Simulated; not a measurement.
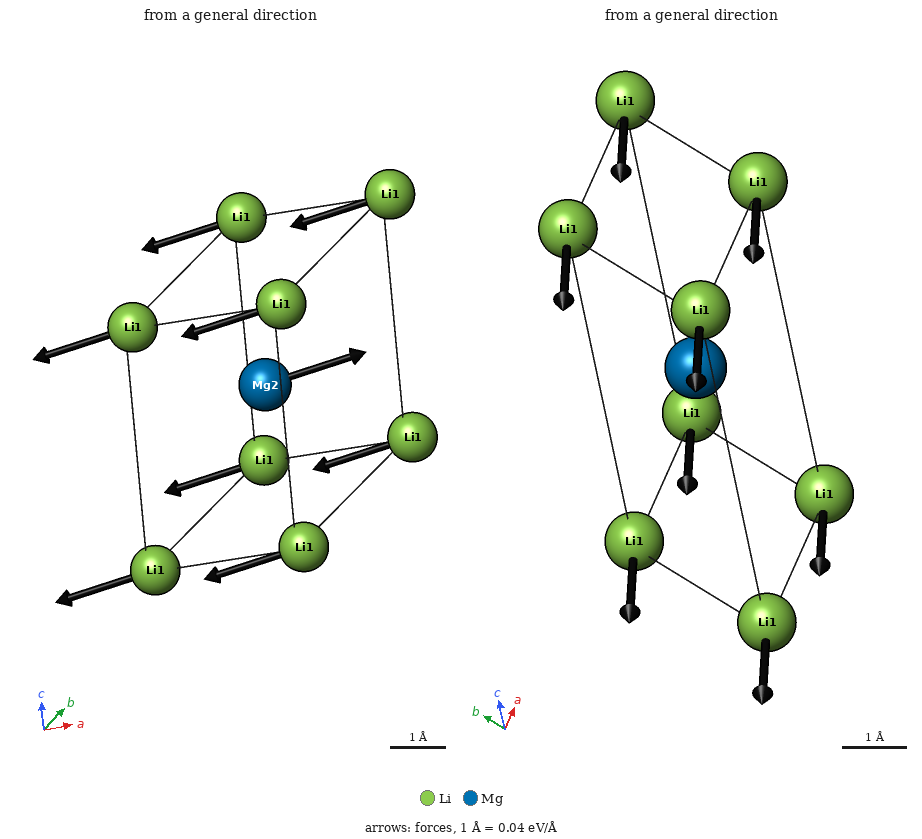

An orthographic spheres-only view of the structure, from two general directions. Atoms at the boundary of the cell (the run's own, in a reduced setting) (the box) are drawn once for each face, edge or corner they touch. The arrows are the computed forces on the atoms.

System: LiMg. Electronic-structure method: unnamed code, DFT LDA, scalar-relativistic, plane waves, PAW. Parameters: a kinetic-energy cutoff of 420 eV, k-points about 0.13 Å⁻¹ apart, Gaussian smearing of 0.15 eV, no spin polarisation.

> Is the structure at a minimum of the energy?

No. The atoms still feel forces of up to about 0.063 eV/Å, above a usual threshold of 0.01 to 0.03 eV/Å.

> Which atom is pushed hardest?

Li1 and Mg2, about 0.063 eV/Å.

The model was built from a structure listed in the Materials Project. The cell was then strained or its atoms displaced on purpose. The program was used for an electronic-structure calculation on it.

The LDA single point behind this (2 atoms in its input) needed 33 s on one thread (processor not recorded). The program was a development build.
